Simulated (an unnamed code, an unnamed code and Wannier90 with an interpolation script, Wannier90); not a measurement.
## MgTePb2O6 (Elpasolite): quasiparticle bands by Wannier interpolation

Aim: the G0W0 bands of MgTePb2O6 (Elpasolite) along the symmetry lines, with the gap off the mesh.

Main program and level: unnamed code; LDA, Wannier functions and G0W0, plane waves, PAW.

### 1. The structure

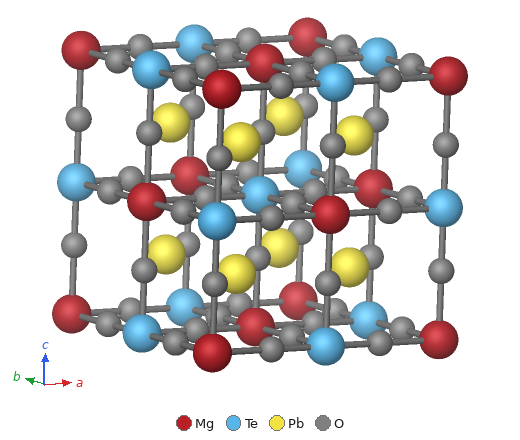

The cell as given, from a free direction (magnesium red, tellurium blue, lead yellow, oxygen grey). This picture shows the conventional cell, with its axes. Some periodic images of atoms are drawn too.

The cell and positions come from the Crystallography Open Database and are kept as given unless a step says otherwise. Spin-orbit coupling is left out unless a step names it. The default PAW set here is soft_2. Its files were made with PBE.

### 2. LDA bands

The cheap functional maps the bands first; the places of the edges decide which points the dearer methods must see.

This step: DFT, LDA, plane waves, PAW.

Contents of input.yaml:

```yaml
crystal:
  lattice:
    - [0.0, 3.9919, 3.9919]
    - [3.9919, 0.0, 3.9919]
    - [3.9919, 3.9919, 0.0]
  atoms:
    - { symbol: Mg, position: [0.0, 0.0, 0.0] }
    - { symbol: Te, position: [0.5, 0.5, 0.5] }
    - { symbol: Pb, position: [0.25, 0.25, 0.25] }
    - { symbol: Pb, position: [0.75, 0.75, 0.75] }
    - { symbol: O, position: [0.7393, 0.2607, 0.2607] }
    - { symbol: O, position: [0.2607, 0.7393, 0.2607] }
    - { symbol: O, position: [0.2607, 0.7393, 0.7393] }
    - { symbol: O, position: [0.7393, 0.2607, 0.7393] }
    - { symbol: O, position: [0.2607, 0.2607, 0.7393] }
    - { symbol: O, position: [0.7393, 0.7393, 0.2607] }
kpoints:
  mp_grid: { grid: [4, 4, 4] }
  band_path:
    path:
      - [[0.0, 0.0, 0.0], [0.5, 0.0, 0.5], [0.625, 0.25, 0.625]]
      - [[0.375, 0.375, 0.75], [0.0, 0.0, 0.0], [0.5, 0.5, 0.5], [0.5, 0.25, 0.75], [0.5, 0.0, 0.5]]
    npoints: 10
hamiltonian:
  xc: lda
scf:
  occupations: { method: fermi_dirac, width: 0.02 }
  n_extra_bands: 67
output:
  eigenvalues: true
  fatbands: true
  write_density: true
  write_potential: true
  elf: true
  volumetric_format: npy
```

Launch:

```
dft run input.yaml --threads 8 --pin off --max-ram 18432MiB --backend cpu --events-out ev --progress --plain --runs-dir out
```

Numbers of over 12 decimals in the logs are rounded to 6 here.

Log:

```text
scf.n_extra_bands = 67 over 45 filled bands (N_el = 90.0): the run solves 112 bands
Engine: dft, aarch64-unknown-linux-gnu
Pseudopotentials: kind: paw
Pseudopotential: Mg, paw, valence charge 10, recommended cutoff 420 eV (normal), Mg.paw
Pseudopotential: Te, paw, valence charge 16, recommended cutoff 420 eV (normal), Te.paw
Pseudopotential: Pb, paw, valence charge 14, recommended cutoff 420 eV (normal), Pb.paw
Pseudopotential: O, paw, valence charge 6, recommended cutoff 420 eV (normal), O.paw
Functional definition: SPW92
  exchange = slater_x
  correlation = pw_c
Crystal: 10 atoms, lattice volume = 127.224 Å³
Basis set: ecut = 420 eV, 2445 PW (Γ)
Bands: 112, of which v1, the nominal top of the filled ones, is band 45 counted from 1 (44 counted from 0)
Symmetry: 48 space group operations
Space group: Fm-3m (ITA 225), of the structure as read, at distance tolerance 5.0e-5 Å
k-points: 8 of 64
Non-local potential: Mg, projectors of the file, l = 0: 3, l = 1: 2, l = 2: 1
Non-local potential: Te, projectors of the file, l = 0: 2, l = 1: 2, l = 2: 2, l = 3: 2
Non-local potential: Pb, projectors of the file, l = 0: 2, l = 1: 2, l = 2: 2, l = 3: 2
Non-local potential: O, projectors of the file, l = 0: 2, l = 1: 2, l = 2: 1
PAW form: soft (Blöchl's): semilocal exchange-correlation on the pseudo side does not see the compensation charge
PAW frozen core: Mg, regenerated for the run's functional, and the local potential with it (the file was generated under x = pbe(κ = 0.804, μ = 0.219515), c = pbe(β = 0.066725))
PAW frozen core: Te, regenerated for the run's functional, and the local potential with it (the file was generated under x = pbe(κ = 0.804, μ = 0.219515), c = pbe(β = 0.066725))
PAW frozen core: Pb, regenerated for the run's functional, and the local potential with it (the file was generated under x = pbe(κ = 0.804, μ = 0.219515), c = pbe(β = 0.066725))
PAW frozen core: O, regenerated for the run's functional, and the local potential with it (the file was generated under x = pbe(κ = 0.804, μ = 0.219515), c = pbe(β = 0.066725))
PAW one-centre angular grid: Mg, 110 points (default); XC on 64 Gauss nodes
PAW one-centre angular grid: Te, 590 points (default); XC on 64 Gauss nodes
PAW one-centre angular grid: Pb, 590 points (default); XC on 64 Gauss nodes
PAW one-centre angular grid: O, 110 points (default); XC on 64 Gauss nodes
Initial density: superposition of atomic densities (neutral atoms: chi_scale 0, normalization atom), corrected by the library's trained network
Initial wavefunctions: pseudopotential atomic-orbital guess
Functional: x = slater, c = lda
SCF iter   1: F=—  HF=-35265.001721 eV  |F-HF|=—  |Δ(HF+E_count)|=         —  Δρ=1.70e-2  dr2=3.29e-1  ethr=1.77e-3  ⟨swp⟩=5.9  Hψ=4412  notcnv=0  defer=383
preconditioner: auto → Resta (q_TF=auto, 2.575 Å⁻¹)  ε∞=2.0  [insulator: Δε(μ)=2.535 eV  Ē_g=28.456 eV  σ=0.020 eV  W_gap=1.00  n_scr=26 (ndim 8)  ℏωp=27.9 eV  f_vac=0.000  D(μ)=0.00/eV (n_scr^D=0)  ε∞_Penn≈2.0]
SCF iter   2: F=—  HF=-35264.926428 eV  |F-HF|=—  |Δ(HF+E_count)|=   7.53e-2  Δρ=7.41e-3  dr2=7.26e-2  ethr=3.66e-4  ⟨swp⟩=2.0  Hψ=1089  notcnv=0  defer=475
SCF iter   3: F=—  HF=-35264.906474 eV  |F-HF|=—  |Δ(HF+E_count)|=   2.00e-2  Δρ=9.81e-4  dr2=1.23e-3  ethr=8.06e-5  ⟨swp⟩=2.0  Hψ=672  notcnv=0  defer=479
SCF iter   4: F=—  HF=-35264.906050 eV  |F-HF|=—  |Δ(HF+E_count)|=   4.24e-4  Δρ=1.14e-4  dr2=1.75e-5  ethr=1.36e-6  ⟨swp⟩=2.1  Hψ=624  notcnv=0  defer=479
SCF iter   5: F=—  HF=-35264.906039 eV  |F-HF|=—  |Δ(HF+E_count)|=   1.14e-5  Δρ=2.80e-5  dr2=5.72e-7  ethr=1.95e-8  ⟨swp⟩=2.1  Hψ=703  notcnv=0  defer=479
SCF iter   6: F=-35264.906038 eV  HF=-35264.906038 eV  |F-HF|=5.63e-9  |Δ(HF+E_count)|=   1.18e-7  Δρ=3.06e-6  dr2=8.95e-9  ethr=1.11e-10  ⟨swp⟩=15.5  Hψ=7072  notcnv=0
SCF 1 converged in 6 iterations: F = -35264.906038 eV  dr2 = 8.95e-9
[...]
NSCF: frozen V_eff on 62 k-points
SCF converged after 6 iterations
Free energy (F): -35264.906038 eV
Harris-Foulkes:  -35264.906038 eV  (|F-HF|=5.63e-9)
Internal energy: -35264.906038 eV  (E = F + TS)
E sigma→0 (E₀):  -35264.906038 eV
Fermi energy:    10.988728 eV
--- Per-component energies (eV) ---
  E_band       = -521.199474
  E_kinetic    = 1887.214505
  E_local      = -6072.152385  (includes V_loc(G=0)·N_el)
  E_nonlocal   = 801.283293
  E_hartree    = 2568.885235
  E_xc         = -1030.463460
  E_vxc        = -974.765894  (∫ρ·V_xc dr)
  E_paw        = -25867.525428  (= ΣΔE_a)
  E_vpaw       = -1300.561998  (= ΣTr[D̂ρ^β])
  E_aug_tail   = 0.014998  (compensation charges beyond the density's cutoff)
  E_ewald      = -7553.418038
  E_core_change = 1.255242  (= ΣΔE_core)
  E_smearing   = -0.000000  (= −TS)
  E_closure    = -0.000000  (closes the sum)
  Σ components = -35264.906038   (vs F -35264.906038, Δ=0.00e0)
--- Band table (eV; the first three rows and the last of 8) ---
  k-point 0: bands = [... 41 lower, 8.3858, 9.5890, 9.5890, 9.5890, 12.3141, 16.1546, 16.1546, 16.1546, ... 63 higher]
  k-point 1: bands = [... 41 lower, 8.5174, 9.3417, 9.3417, 9.4230, 13.0464, 14.8253, 15.2666, 15.8822, ... 63 higher]
  k-point 2: bands = [... 41 lower, 8.9781, 9.1131, 9.1131, 9.1782, 13.3780, 13.5780, 14.1009, 15.7038, ... 63 higher]
  k-point 7: bands = [... 41 lower, 9.1136, 9.1136, 9.2533, 9.2533, 13.5155, 13.8966, 14.3600, 15.0600, ... 63 higher]
```

It took 14 s on 8 threads of Arm Neoverse N1, shared host; peak memory 1.1 GiB; 1.7 min of CPU time.

Numbers from this step:

| Property | Result |
| --- | --- |
| filled bands | 45 |
| gap | 2.686 eV |
| valence top at | X |
| conduction bottom at | Γ |
| least direct gap | 2.725 eV |

The gap is indirect, with the least direct gap 0.04 eV higher.

The electronic bands at the labelled points (eV, zero at the top of the highest nominally filled band):

```csv
point,band 42,band 43,band 44,band 45,band 46,band 47,band 48,band 49
Γ,-1.24,-0.04,-0.04,-0.04,2.69,6.53,6.53,6.53
X,-1.09,-0.79,-0.05,0.00,2.96,4.67,4.96,5.12
U,-0.87,-0.58,-0.28,-0.23,3.57,4.62,4.76,5.25
jump to K,-0.87,-0.58,-0.28,-0.23,3.57,4.62,4.76,5.25
Γ,-1.24,-0.04,-0.04,-0.04,2.69,6.53,6.53,6.53
L,-0.65,-0.51,-0.51,-0.45,3.75,3.95,4.47,6.08
W,-0.51,-0.51,-0.37,-0.37,3.89,4.27,4.73,5.43
X,-1.09,-0.79,-0.05,0.00,2.96,4.67,4.96,5.12
```

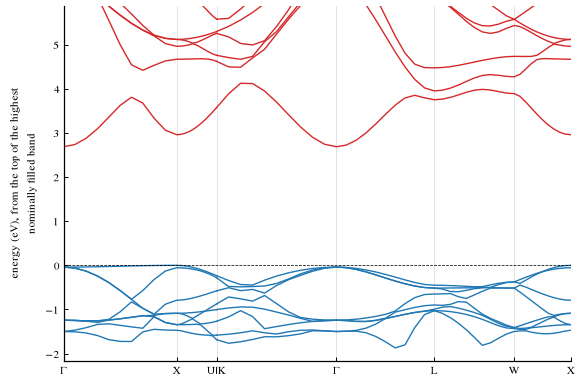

Electronic bands along the path; lines of filled and empty bands in two colours.

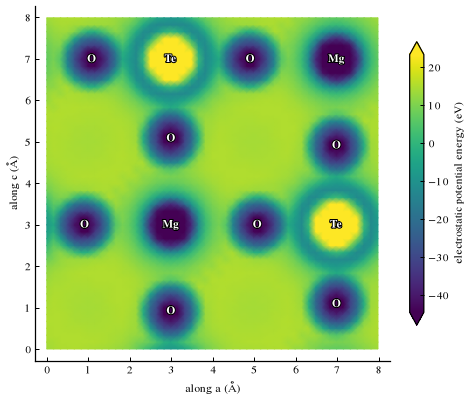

Electrostatic potential energy in the ac plane of the conventional cell at fractional y = 0.000, with atoms of Mg and Te and O within 0.2 Å of it. With pseudopotentials it is smooth inside the atoms' cores, unlike the true potential. The map starts off the cell's origin, so that atoms lie inside it.

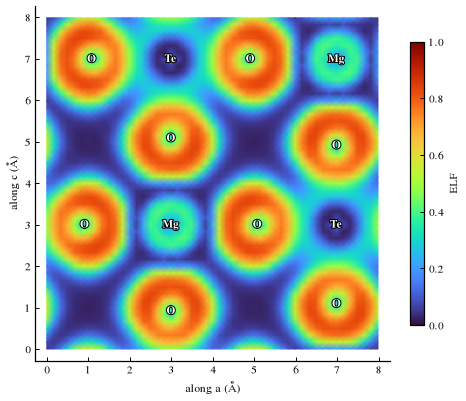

ELF in the ac plane of the conventional cell at fractional y = 0.000, with atoms of Mg and Te and O within 0.2 Å of it. It is the smooth field of the valence electrons, not physical close to the nuclei. The map starts off the cell's origin, so that atoms lie inside it.

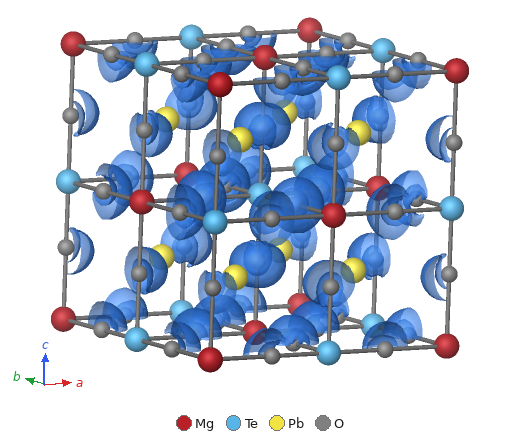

Surface of ELF = 0.76.

### 3. Overlaps and projections on 8×8×8

This step: overlaps and projections of LDA states for Wannier90, plane waves, PAW.

input.yaml, the sections that differ from step 2:

```yaml
kpoints:
  mp_grid: { grid: [4, 4, 4] }
scf:
  occupations: { method: fixed }
  n_extra_bands: 67
output:
  wannier:
    kmesh: [8, 8, 8]
    projections: [{ species: O, l: p, shell: 2 }, { species: Pb, l: p, shell: 6 }]
    minimise: false
    seedname: w
    disentanglement: { window: [4.98, 20.0], frozen_window: [4.98, 15.31] }
# crystal, hamiltonian: as in step 2
```

Log:

```text
[...]
Crystal: 10 atoms, lattice volume = 127.224 Å³
Basis set: ecut = 420 eV, 2445 PW (Γ)
Bands: 112, of which v1, the nominal top of the filled ones, is band 45 counted from 1 (44 counted from 0)
Symmetry: 48 space group operations
[...]
k-points: 8 of 64
[...]
--- Band table (eV; the first three rows and the last of 8) ---
  k-point 0: bands = [... 41 lower, 8.3858, 9.5890, 9.5890, 9.5890, 12.3141, 16.1546, 16.1546, 16.1546, ... 63 higher]
  k-point 1: bands = [... 41 lower, 8.5174, 9.3417, 9.3417, 9.4230, 13.0463, 14.8253, 15.2666, 15.8822, ... 63 higher]
  k-point 2: bands = [... 41 lower, 8.9781, 9.1131, 9.1131, 9.1782, 13.3781, 13.5780, 14.1009, 15.7038, ... 63 higher]
  k-point 7: bands = [... 41 lower, 9.1136, 9.1136, 9.2533, 9.2533, 13.5155, 13.8967, 14.3600, 15.0601, ... 63 higher]
[key lines of the parts left out:]
SCF converged after 7 iterations
Free energy (F): -35264.906038 eV
Fermi energy:    9.628076 eV
```

Run time: 40 s. Hardware: 8 threads; peak memory 3.3 GiB; 3.5 min of CPU time.

(Part 1 of 3 ends here.)

[Paths, hosts, dates, memory and timing lines, banners, echoed tables and standing remarks are left out of the program output.]

[Logs are printed without paths, hosts, clocks, repeated set-up lines and the standing remarks that a program may print on its own settings, such as how far it seeks lower states.]

[Runs of the session that timed out or met a known fault of the program may be left out.]

[Hosts, paths, dates, database ids (printed as entryN), source tags and the programs' standing remarks are cut or masked in the printed files.]
